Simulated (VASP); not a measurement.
# Core-hole spectrum of NiO2

What does the core hole do to the absorption edge in NiO2? The cell has space group P-3m1, a computed entry that need not be the common form of this compound. The start is a computed cell from the Materials Project.

Program: VASP 6.6.1. Level of theory: LDA, DFT+U (Ni d 5 eV), spin-polarised from an antiferromagnetic start; plane waves and PAW (O, Ni, O), in the first sound run; inputs show where later runs differ. Results are calculated unless marked as measured.

### Step 1. Starting point

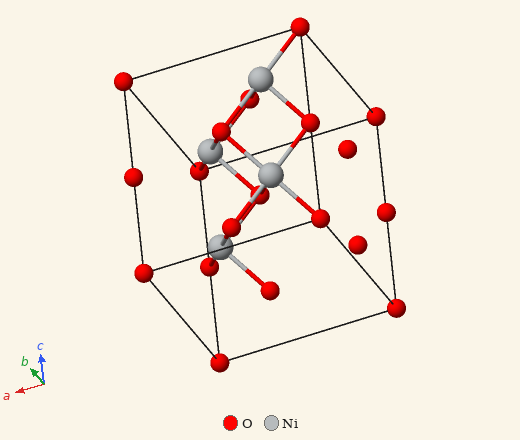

The starting structure, seen from a free direction (oxygen red, nickel light grey). Bonds to atoms that aren't drawn are left out. Some periodic images of atoms are drawn too.

Structure file:

```xyz
12
Lattice="-1.3994 2.4238 4.6183 1.3994 -2.4238 4.6183 5.5976 0.0000 0.0000" Properties=species:S:1:pos:R:3 pbc="T T T"
O     2.7988    1.6159    5.9759
Ni    2.7988    0.0000    6.9274
Ni    0.0000    0.0000    2.3091
Ni    2.7988    0.0000    2.3091
Ni    0.0000    0.0000    6.9274
O     1.3994   -0.8079    5.9759
O     4.1982   -0.8079    5.9759
O     0.0000    1.6159    5.9759
O     1.3994    0.8079    3.2607
O     5.5976   -1.6159    3.2607
O     2.7988   -1.6159    3.2607
O     4.1982    0.8079    3.2607
```

### Step 2. Supercell without a hole

The cell without a hole gives, with ICORELEVEL = 1, the Kohn-Sham core levels of the initial state. It is a supercell, which puts a hole 5.4 Å from its nearest image.

The input, INCAR:

```
SYSTEM = NiO2
PREC = Accurate
ENCUT = 400
EDIFF = 1E-05
NELM = 100
ISMEAR = 0
SIGMA = 0.05
LREAL = .FALSE.
ALGO = Normal
GGA = CA
NBANDS = 62
ISPIN = 2
MAGMOM = 0 2 2 -2 -2 0 0 0 0 0 0 0
LDAU = .TRUE.
LDAUTYPE = 2
LDAUL = -1 2 -1
LDAUU = 0 5 0
LDAUJ = 0 0 0
LDAUPRINT = 1
LASPH = .TRUE.
LMAXMIX = 4
LWAVE = .FALSE.
LCHARG = .FALSE.
KPAR = 4
NCORE = 2
ICORELEVEL = 1
```

The input, POSCAR:

```
NiO2
1.0
   -1.3993909325      2.4238161948      4.6182730000
    1.3993909325     -2.4238161948      4.6182730000
    5.5975637300      0.0000000000      0.0000000000
O Ni O
1 4 7
Direct
    0.9803138333      0.3136471667      0.6666666666
    0.7500000000      0.7500000000      0.5000000000
    0.2500000000      0.2500000000      0.0000000000
    0.2500000000      0.2500000000      0.5000000000
    0.7500000000      0.7500000000      0.0000000000
    0.4803138334      0.8136471666      0.1666666667
    0.4803138334      0.8136471667      0.6666666666
    0.9803138334      0.3136471667      0.1666666666
    0.5196861666      0.1863528334      0.3333333333
    0.0196861666      0.6863528334      0.8333333334
    0.0196861666      0.6863528334      0.3333333333
    0.5196861666      0.1863528333      0.8333333333
```

The input, KPOINTS:

```
Automatic mesh
0
Gamma
4 4 3
0 0 0
```

Potentials, in the order of the species: O, Ni and O (PBE family, release 64).

On the command line:

```
mpirun -np 8 vasp_std
```

Log:

```text
[banner, memory and clock lines left out]
running    8 mpi-ranks, on    1 nodes
 distrk:  each k-point on    2 cores,    4 groups
 distr:  one band on    2 cores,    1 groups

 POSCAR found type information on POSCAR O NiO
 POSCAR found :  3 types and      12 ions
|                                                                             |
|               ----> ADVICE to this user running VASP <----                  |
|                                                                             |
|     You enforced a specific xc type in the INCAR file but a different       |
|     [... a line on the potential file left out ...]
|     I HOPE YOU KNOW WHAT YOU ARE DOING!                                     |
|                                                                             |

 LDA part: xc-table for (Slater(with rela. corr.)+CA(PZ))
 , standard interpolation
|                                                                             |
|           W    W    AA    RRRRR   N    N  II  N    N   GGGG   !!!           |
|           W    W   A  A   R    R  NN   N  II  NN   N  G    G  !!!           |
|           W    W  A    A  R    R  N N  N  II  N N  N  G       !!!           |
|           W WW W  AAAAAA  RRRRR   N  N N  II  N  N N  G  GGG   !            |
|           WW  WW  A    A  R   R   N   NN  II  N   NN  G    G                |
|           W    W  A    A  R    R  N    N  II  N    N   GGGG   !!!           |
|                                                                             |
|     Your reciprocal lattice and k-lattice belong to different lattice       |
|     classes:                                                                |
|                                                                             |
|        The reciprocal lattice is body-centered orthorhombic,                |
|        whereas your k-lattice is base-centered monoclinic.                  |
|                                                                             |
|     Results are often still useful ...                                      |
|                                                                             |

 POSCAR, INCAR and KPOINTS ok, starting setup
 FFT: planning ... GRIDC
 FFT: planning ... GRID_SOFT
 FFT: planning ... GRID
 WAVECAR not read
 entering main loop
       N       E                     dE             d eps       ncg     rms          rms(c)
DAV:   1     0.932917497359E+03    0.93292E+03   -0.34994E+04  6480   0.144E+03
DAV:   2     0.623684466540E+02   -0.87055E+03   -0.78535E+03  6904   0.408E+02
DAV:   3    -0.835501015332E+02   -0.14592E+03   -0.13944E+03  6856   0.183E+02
DAV:   4    -0.898837539455E+02   -0.63337E+01   -0.62745E+01  7600   0.415E+01
DAV:   5    -0.899887673091E+02   -0.10501E+00   -0.10488E+00  7598   0.557E+00    0.751E+01
DAV:   6    -0.102459958379E+03   -0.12471E+02   -0.21710E+02  9988   0.254E+02    0.113E+02
DAV:   7    -0.666361835984E+02    0.35824E+02   -0.79702E+01  8324   0.148E+02    0.377E+01
DAV:   8    -0.668706871207E+02   -0.23450E+00   -0.17344E+01  9322   0.470E+01    0.130E+01
DAV:   9    -0.687000297042E+02   -0.18293E+01   -0.48803E+00  9056   0.211E+01    0.740E+00
DAV:  10    -0.694272569997E+02   -0.72723E+00   -0.79260E-01  9008   0.901E+00    0.473E+00
DAV:  11    -0.697627413934E+02   -0.33548E+00   -0.59911E-01  8878   0.129E+01    0.194E+00
DAV:  12    -0.698333483276E+02   -0.70607E-01   -0.62526E-01  7760   0.616E+00    0.139E+00
DAV:  13    -0.698365797842E+02   -0.32315E-02   -0.79625E-02  7874   0.390E+00    0.818E-01
DAV:  14    -0.698378419175E+02   -0.12621E-02   -0.13614E-02  7978   0.248E+00    0.477E-01
DAV:  15    -0.698370328019E+02    0.80912E-03   -0.53488E-03  7922   0.140E+00    0.339E-01
DAV:  16    -0.698373857148E+02   -0.35291E-03   -0.16462E-03  7488   0.419E-01    0.126E-01
DAV:  17    -0.698374810882E+02   -0.95373E-04   -0.23575E-04  7992   0.259E-01    0.610E-02
DAV:  18    -0.698374900453E+02   -0.89571E-05   -0.11577E-04  6682   0.124E-01    0.415E-02
DAV:  19    -0.698374874761E+02    0.25692E-05   -0.23806E-05  5320   0.788E-02
   1 F= -.69837487E+02 E0= -.69837487E+02  d E =-.390267E-20  mag=     0.0000
```

It took 30 s on 8 MPI ranks of AMD EPYC 9R45, shared host; peak memory 1.6 GiB; 3.8 min of CPU time.

The logs omit lines about the potential files and the build; timing stands in the text.

[end of part 1 of 5]

[Lines on the potential files, build, host, timing and source positions are cut from VASP's logs without a mark.]

[Logs are printed without paths, hosts, clocks, repeated set-up lines and the standing remarks that a program may print on its own settings, such as how far it seeks lower states.]

[Hosts, paths, dates, database ids (printed as entryN), source tags and the programs' standing remarks are cut or masked in the printed files.]
